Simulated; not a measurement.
# Hf3Te2 (I4/mmm): relaxation for a chemical potential

A reference phase for chemical potentials: Hf3Te2 (I4/mmm).

Calculated with an electronic-structure code; plane-wave PAW DFT, r2SCAN; relaxation of a reference phase for chemical potentials; PAW set soft_1.

## 1. The starting structure

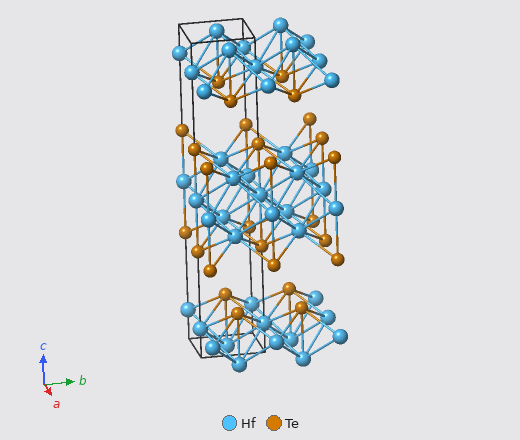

The cell as given, slightly off an axis (hafnium blue, tellurium orange). 2×2×1 cells are drawn. This picture shows the conventional cell, with its axes. Some periodic images of atoms are drawn too.

## 2. Reference phase

Lattice and positions are set free, within the symmetry that the program keeps.

Input file r2scan/input.yaml:

```yaml
crystal:
  lattice:
    - [-1.841826, 1.841826, 9.3584356]
    - [1.841826, -1.841826, 9.3584356]
    - [1.841826, 1.841826, -9.3584356]
  atoms:
    - { symbol: Hf, position: [0.9075946, 0.9075946, 0.0] }
    - { symbol: Hf, position: [0.0924054, 0.0924054, 0.0] }
    - { symbol: Hf, position: [0.5, 0.5, 0.0] }
    - { symbol: Te, position: [0.33751677, 0.33751677, 0.0] }
    - { symbol: Te, position: [0.66248323, 0.66248323, 0.0] }
basis:
  ecutwfc: 500
  xc_grid: 2
hamiltonian:
  xc: r2scan
  pseudopotentials: { kind: paw, paw: { folder: soft_1 } }
kpoints:
  mp_grid: { grid: [15, 15, 15] }
scf:
  occupations: { method: fermi_dirac, width: 0.05 }
  max_iter: 150
output:
  forces: true
  stress: true
relax:
  f_tol: 0.01
  max_steps: 60
  cell: {}
checkpoint:
  write: "../r2scan.run"
  compress: false
  write_wavefunctions: false
  write_every: 100000
```

The run is started by

```
$ dft run input.yaml --threads 4 --pin off --max-ram 6594MiB --backend cpu --events-out ev --progress --plain --runs-dir out
```

Numbers of over 12 decimals in the logs are rounded to 6 here.

What it wrote:

```text
[... repeated set-up lines and file paths are left out, and long positions are rounded to six places ...]
basis.fft_grid_basis auto: the FFT boxes are laid along the combinations [[1, 0, 1], [0, 1, 1], [0, 0, 1]] of the cell's own vectors, 3.684, 3.684 and 9.714 Å long. The dense box has 27×27×72 points. [...]
Engine: dft, x86_64-unknown-linux-gnu
Pseudopotentials: kind: paw
Pseudopotential: Hf, paw, valence charge 26, recommended cutoff 500 eV (meta_gga), soft_1/Hf.paw
Pseudopotential: Te, paw, valence charge 16, recommended cutoff 500 eV (meta_gga), soft_1/Te.paw
Functional definition: r2SCAN
  parameter k0 = 0.174
  parameter k1 = 0.065
  parameter a1 = 4.9479
  exchange = r2scan_x(k0 = k0, k1 = k1, a1 = a1)
  correlation = r2scan_c
Crystal: 5 atoms, lattice volume = 126.987 Å³
Basis set: ecut = 500 eV, 3207 PW (Γ), FFT grids on a1+a3, a2+a3, a3, exchange–correlation on 54×54×144 points (8 copies of the dense FFT grid, shifted against one another)
Bands: 66, of which v1, the nominal top of the filled ones, is band 55 counted from 1 (54 counted from 0)
Symmetry: 16 space group operations
Space group: I4/mmm (ITA 139), of the structure as read, at distance tolerance 5.0e-5 Å
k-points: 288 of 3375
Non-local potential: Hf, projectors of the file, l = 0: 3, l = 1: 2, l = 2: 2, l = 3: 3
Non-local potential: Te, projectors of the file, l = 0: 2, l = 1: 2, l = 2: 2, l = 3: 1
PAW form: soft (Blöchl's): semilocal exchange-correlation on the pseudo side does not see the compensation charge
PAW frozen core: Hf, regenerated for the run's functional (the file was generated under x = pbe(κ = 0.804, μ = 0.219515), c = pbe(β = 0.066725))
PAW frozen core: Te, regenerated for the run's functional (the file was generated under x = pbe(κ = 0.804, μ = 0.219515), c = pbe(β = 0.066725))
PAW one-centre angular grid: Hf, 974 points (default); XC on 224 Gauss nodes
PAW one-centre angular grid: Te, 590 points (default); XC on 160 Gauss nodes
Initial density: superposition of atomic densities (chi_scale 0.1, normalization cell, long waves 14 % of neutral atoms (reshape's long-wave potential 1.14 eV rms, cloud 3.13 Å wide))
Initial wavefunctions: pseudopotential atomic-orbital guess
Functional: x = r2scan, c = r2scan; τ floored in thin density (d = 2e-4 eV/Å³)
SCF iter   1: F=—  HF=-61221.504306 eV  |F-HF|=—  |Δ(HF+E_count)|=         —  Δρ=1.32e-1  dr2=2.64e2  dr2_τ=1.47e0  ethr=3.10e-3  ⟨swp⟩=6.5  Hψ=64601  notcnv=0  defer=70
preconditioner: auto → LDOS  [metal: Δε(μ)=0.002 eV  Ē_g=18.581 eV  σ=0.050 eV  W_gap=0.01  n_scr=42 (ndim 8)  ℏωp=30.6 eV  f_vac=0.045  D(μ)=1.54/eV (n_scr^D=4)  β→1.0]
SCF iter   2: F=—  HF=-61250.096212 eV  |F-HF|=—  |Δ(HF+E_count)|=    2.86e1  Δρ=1.86e-1  dr2=5.61e2  dr2_τ=6.64e0  ethr=3.10e-3  ⟨swp⟩=13.3  Hψ=116924  notcnv=0  defer=936
SCF iter   3: F=—  HF=-61202.204510 eV  |F-HF|=—  |Δ(HF+E_count)|=    4.79e1  Δρ=8.07e-2  dr2=8.00e1  dr2_τ=2.59e-1  ethr=3.10e-3  ⟨swp⟩=9.8  Hψ=73423  notcnv=0  defer=977
SCF iter   4: F=—  HF=-61194.764758 eV  |F-HF|=—  |Δ(HF+E_count)|=    7.44e0  Δρ=2.15e-2  dr2=9.44e-1  dr2_τ=2.88e-2  ethr=3.10e-3  ⟨swp⟩=8.7  Hψ=65330  notcnv=0  defer=646
SCF iter   5: F=—  HF=-61194.747451 eV  |F-HF|=—  |Δ(HF+E_count)|=   1.73e-2  Δρ=9.00e-3  dr2=4.26e-1  dr2_τ=2.58e-2  ethr=8.58e-4  ⟨swp⟩=4.7  Hψ=39192  notcnv=0  defer=698
SCF iter   6: F=—  HF=-61194.696595 eV  |F-HF|=—  |Δ(HF+E_count)|=   5.09e-2  Δρ=5.61e-3  dr2=2.30e-1  dr2_τ=6.36e-3  ethr=3.88e-4  ⟨swp⟩=4.7  Hψ=37888  notcnv=0  defer=692
SCF iter   7: F=—  HF=-61194.674511 eV  |F-HF|=—  |Δ(HF+E_count)|=   2.21e-2  Δρ=3.07e-3  dr2=4.02e-2  dr2_τ=1.02e-3  ethr=2.09e-4  ⟨swp⟩=3.9  Hψ=25655  notcnv=0  defer=678
SCF iter   8: F=—  HF=-61194.673744 eV  |F-HF|=—  |Δ(HF+E_count)|=   7.67e-4  Δρ=7.71e-4  dr2=1.45e-3  dr2_τ=1.05e-4  ethr=3.65e-5  ⟨swp⟩=3.2  Hψ=25495  notcnv=0  defer=665
SCF iter   9: F=—  HF=-61194.673725 eV  |F-HF|=—  |Δ(HF+E_count)|=   1.90e-5  Δρ=3.09e-4  dr2=1.19e-4  dr2_τ=8.57e-6  ethr=1.31e-6  ⟨swp⟩=2.1  Hψ=31785  notcnv=0  defer=648
SCF iter  10: F=—  HF=-61194.673708 eV  |F-HF|=—  |Δ(HF+E_count)|=   1.76e-5  Δρ=1.41e-4  dr2=1.50e-5  dr2_τ=1.00e-6  ethr=1.09e-7  ⟨swp⟩=2.0  Hψ=33733  notcnv=0  defer=646
SCF iter  11: F=—  HF=-61194.673712 eV  |F-HF|=—  |Δ(HF+E_count)|=   4.42e-6  Δρ=3.40e-5  dr2=1.58e-6  dr2_τ=2.25e-7  ethr=1.37e-8  ⟨swp⟩=2.1  Hψ=34685  notcnv=0  defer=649
SCF iter  12: F=—  HF=-61194.673712 eV  |F-HF|=—  |Δ(HF+E_count)|=   2.21e-7  Δρ=1.09e-5  dr2=1.38e-7  dr2_τ=1.64e-8  ethr=1.44e-9  ⟨swp⟩=2.0  Hψ=33682  notcnv=0  defer=648
SCF iter  13: F=-61194.673712 eV  HF=-61194.673712 eV  |F-HF|=4.15e-10  |Δ(HF+E_count)|=   1.02e-7  Δρ=3.24e-6  dr2=1.30e-8  dr2_τ=5.78e-10  ethr=9.09e-11  ⟨swp⟩=5.0  Hψ=81641  notcnv=0
SCF 1 converged in 13 iterations: F = -61194.673712 eV  dr2 = 1.30e-8
  greatest PAW one-centre occupation: 0.998 electrons in one spin orbital (limit 2), on the Hf atom at site 2 (counted from 0), in its partial waves of l = 3
relax step   1: F+E_penalty+E_count = -61194.67371192 eV  Δ(F+E_penalty+E_count) = +0.000e0 eV  max|allowed force component| = 1.323e-1 eV/Å  Δτ_max = 0.0000 Å  P = +0.482 GPa  Ω = 126.987 Å³  (13 SCF iters, dr2 threshold 1.00e-7 eV, accepted)
[... the SCF cycles and remarks between the steps are left out from here to the last step ...]
relax step   2: F+E_penalty+E_count = -61194.66638496 eV  Δ(F+E_penalty+E_count) = +7.327e-3 eV  max|allowed force component| = 2.086e-1 eV/Å  Δτ_max = 0.0633 Å  P = -0.197 GPa  Ω = 129.891 Å³  energy of the carried Pulay correction = -2.735e-4 eV  (7 SCF iters, dr2 threshold 5.00e-7 eV, rejected (line search))
relax step   3: F+E_penalty+E_count = -61194.67870177 eV  Δ(F+E_penalty+E_count) = -4.990e-3 eV  max|allowed force component| = 1.293e-2 eV/Å  Δτ_max = 0.0242 Å  P = -0.028 GPa  Ω = 128.361 Å³  energy of the carried Pulay correction = -1.302e-4 eV  (11 SCF iters, accepted)
relax step   4: F+E_penalty+E_count = -61194.67873063 eV  Δ(F+E_penalty+E_count) = -2.886e-5 eV  max|allowed force component| = 5.998e-3 eV/Å  Δτ_max = 0.0037 Å  P = +0.026 GPa  Ω = 128.414 Å³  energy of the carried Pulay correction = -1.352e-4 eV  (7 SCF iters, dr2 threshold 1.05e-8 eV, accepted)
Initial wavefunctions: pseudopotential atomic-orbital guess (no wavefunctions were taken with the density)
iter 1 solved again at ethr=1.57e-7 eV; its pass at ethr=3.10e-3 eV (dr2=1.73e-4 eV) is discarded
SCF iter   1: F=—  HF=-61194.678856 eV  |F-HF|=—  |Δ(HF+E_count)|=         —  Δρ=4.05e-5  dr2=5.05e-8  dr2_τ=9.71e-8  ethr=1.57e-7  ⟨swp⟩=3.8  Hψ=123289  notcnv=0
eigensolver tolerance schedule: the retry pair's looser diagonalisation over-reported the residual by 3432.16 of it (diagonalisation noise at 0.21 of the residual, at the tolerance the schedule requests for it); [...]
SCF iter   2: F=—  HF=-61194.678868 eV  |F-HF|=—  |Δ(HF+E_count)|=   1.23e-5  Δρ=2.63e-6  dr2=6.91e-9  dr2_τ=3.07e-10  ethr=4.59e-11  ⟨swp⟩=3.1  Hψ=50556  notcnv=0
SCF iter   3: F=—  HF=-61194.678868 eV  |F-HF|=—  |Δ(HF+E_count)|=   2.80e-9  Δρ=1.62e-6  dr2=2.49e-9  dr2_τ=3.42e-10  ethr=6.28e-12  ⟨swp⟩=2.0  Hψ=34920  notcnv=0
SCF iter   4: F=—  HF=-61194.678868 eV  |F-HF|=—  |Δ(HF+E_count)|=  4.07e-10  Δρ=4.56e-7  dr2=5.93e-10  dr2_τ=1.87e-11  ethr=2.26e-12  ⟨swp⟩=2.0  Hψ=34863  notcnv=0
SCF iter   5: F=—  HF=-61194.678868 eV  |F-HF|=—  |Δ(HF+E_count)|=  2.18e-10  Δρ=1.39e-7  dr2=2.17e-11  dr2_τ=3.14e-12  ethr=1.00e-12  ⟨swp⟩=4.3  Hψ=87168  notcnv=0
SCF iter   6: F=-61194.678868 eV  HF=-61194.678868 eV  |F-HF|=3.64e-11  |Δ(HF+E_count)|=  7.28e-12  Δρ=4.50e-8  dr2=2.18e-12  dr2_τ=1.04e-13  ethr=1.00e-12  ⟨swp⟩=4.0  Hψ=67543  notcnv=0
SCF 5 converged in 6 iterations: F = -61194.678868 eV  dr2 = 2.18e-12
relax step   5: F+E_penalty+E_count = -61194.67886791 eV  Δ(F+E_penalty+E_count) = -1.373e-4 eV  max|allowed force component| = 6.015e-3 eV/Å  Δτ_max = 0.0000 Å  P = +0.027 GPa  Ω = 128.414 Å³  stress off target by 2.91e-2 GPa  SCF on the basis re-selected at this cell (its energy is not comparable with the rows above)  (6 SCF iters)
basis re-selected at this cell: Δ(F+E_penalty+E_count) = -1.373e-4 eV, ΔP = +0.001 GPa vs the last step (what re-selecting the basis moved, of the pressure what is left beyond the Pulay correction that the steps carried, after the strain that the cell walked [...]
SCF converged after 6 iterations
Free energy (F): -61194.678868 eV
Harris-Foulkes:  -61194.678868 eV  (|F-HF|=3.64e-11)
Internal energy: -61194.663646 eV  (E = F + TS)
E sigma→0 (E₀):  -61194.671257 eV
Entropy (-TS):   -0.015222 eV (-3.044 meV/atom)
Fermi energy:    14.319470 eV
--- Per-component energies (eV) ---
  E_band       = -760.306568
  E_kinetic    = 1569.442138
  E_local      = -28940.706041  (includes V_loc(G=0)·N_el)
  E_nonlocal   = 299.648537
  E_hartree    = 14161.193934
  E_xc         = -981.076229
  E_vxc        = -1057.359706  (∫ρ·V_xc dr)
  E_paw        = -32554.407121  (= ΣΔE_a)
  E_vpaw       = -1008.590797  (= ΣTr[D̂ρ^β])
  E_aug_tail   = 0.000287  (compensation charges beyond the density's cutoff)
  E_vtau       = 54.871165  (kinetic-family band-sum trace: ∫τ·v_τ [+ j·A + Jᵃ·Aᵃ] dr)
  E_ewald      = -14750.293561
  E_core_change = 1.534410  (= ΣΔE_core)
  E_smearing   = -0.015222  (= −TS)
  E_closure    = 0.000000  (closes the sum)
  Σ components = -61194.678868   (vs F -61194.678868, Δ=0.00e0)
--- Forces (eV/Å), atoms counted from 1 ---
  atom   1  Hf    -0.00000000     0.00000000    -0.00601540
  atom   2  Hf     0.00000000    -0.00000000     0.00601540
  atom   3  Hf     0.00000000     0.00000000     0.00000000
  atom   4  Te    -0.00000000     0.00000000     0.00098540
  atom   5  Te    -0.00000000     0.00000000    -0.00098540
  max |Σ_I F_I| component: 1.30e-17 eV/Å
--- Stress (GPa, compression-positive) ---
        0.025585       0.000000       0.000000
        0.000000       0.025585      -0.000000
        0.000000       0.000000       0.029077
  P = ⅓ Tr σ = 0.0267 GPa (0.267 kbar)
--- Relaxed structure (4 steps of the walk, 3 accepted, 1 SCFs on fresh bases) ---
  F+E_penalty+E_count = -61194.67886791 eV   max|allowed force component| = 6.015e-3 eV/Å   (the final SCF, on the basis selected at the relaxed cell)
  cell:  # Å, volume = 128.4144 Å³
    - [-1.848623, 1.848623, 9.394136]
    - [1.848623, -1.848623, 9.394136]
    - [1.848623, 1.848623, -9.394136]
  atoms:
    - { symbol: Hf, position: [0.909080, 0.909080, 0] }
    - { symbol: Hf, position: [0.090920, 0.090920, 0] }
    - { symbol: Hf, position: [0.5, 0.5, 0] }
    - { symbol: Te, position: [0.338739, 0.338739, 0] }
    - { symbol: Te, position: [0.661261, 0.661261, 0] }
```

It took 4.6 min on 4 threads of Intel Xeon Platinum 8375C at 2.90GHz (Ice Lake), shared host; peak memory 2.1 GiB.

The steps of the relaxation:

| step | energy less that of the first step (eV) | largest force component (eV/Å) | pressure (GPa) | volume (Å³) |
| --- | --- | --- | --- | --- |
| 1 | 0.0000 | 0.1323 | 0.48 | 126.99 |
| 2 | 0.0073 | 0.2086 | -0.20 | 129.89 |
| 3 | -0.0050 | 0.0129 | -0.03 | 128.36 |
| 4 | -0.0050 | 0.0060 | 0.03 | 128.41 |
| 5* | -0.0052 | 0.0060 | 0.03 | 128.41 |

Relaxation steps marked * repeat the geometry before them on a plane-wave basis chosen anew for their cell, so energy and pressure can jump there. Relaxation step 2 was tried and not accepted.

The run keeps the 16 symmetry operations that it works with, so distortions that break them were not tested.

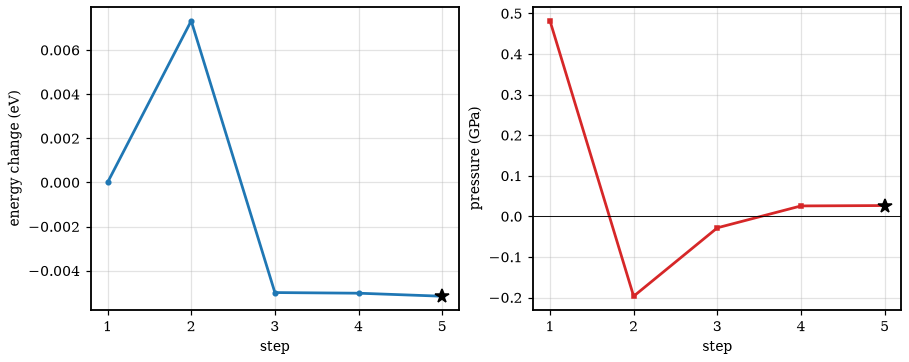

Energy and pressure along the relaxation. Stars mark steps on a basis chosen anew.

| conventional cell, symmetrised | before | after | change |
| --- | --- | --- | --- |
| a (Å) | 3.684 | 3.697 | +0.4 % |
| b (Å) | 3.684 | 3.697 | +0.4 % |
| c (Å) | 18.717 | 18.788 | +0.4 % |
| volume (Å³/atom) | 25.40 | 25.68 | +1.1 % |

The atoms that moved most (Å, as changes of fractional coordinates times the final cell):

| atom | dx | dy | dz | length |
| --- | --- | --- | --- | --- |
| Hf1 | 0.000 | 0.000 | 0.028 | 0.028 |
| Hf2 | 0.000 | 0.000 | -0.028 | 0.028 |
| Te4 | 0.000 | 0.000 | 0.023 | 0.023 |
| Te5 | 0.000 | 0.000 | -0.023 | 0.023 |

Final coordinates:

```
Hf Te
1.0
    -1.84862    1.84862    9.39414
     1.84862   -1.84862    9.39414
     1.84862    1.84862   -9.39414
Hf Te
3 2
Direct
  0.90908 0.90908 0.00000
  0.09092 0.09092 0.00000
  0.50000 0.50000 0.00000
  0.33874 0.33874 0.00000
  0.66126 0.66126 0.00000
```

Numbers from this step:

* energy per atom on the program's zero: -12238.9343 eV

The relaxation ends with a largest force component of 0.0060 eV/Å and a pressure of 0.03 GPa.

## 3. What came out

- formation energy from Hf (hcp) and Te (trigonal tellurium): -0.698 eV/atom
- volume per atom, start and end: 25.40 and 25.68 Å³
- cell vectors at the end, lengths: 9.751, 9.751, 9.751 Å

What this shows: The cell grew by 1.1 % in volume. From the first step to the last the energy fell by 0.005 eV, across changes of basis, and the largest move was 0.028 Å (Hf1 and 1 other atom alike). The energy per atom is on the program's own zero and has a meaning only in differences between runs alike.

[Logs are printed without paths, hosts, clocks, repeated set-up lines and the standing remarks that a program may print on its own settings, such as how far it seeks lower states.]

[Elemental Th, Pa, Ac and Ra were run at their measured lattice, without relaxation.]

[Hosts, paths, dates, database ids (printed as entryN), source tags and the programs' standing remarks are cut or masked in the printed files.]
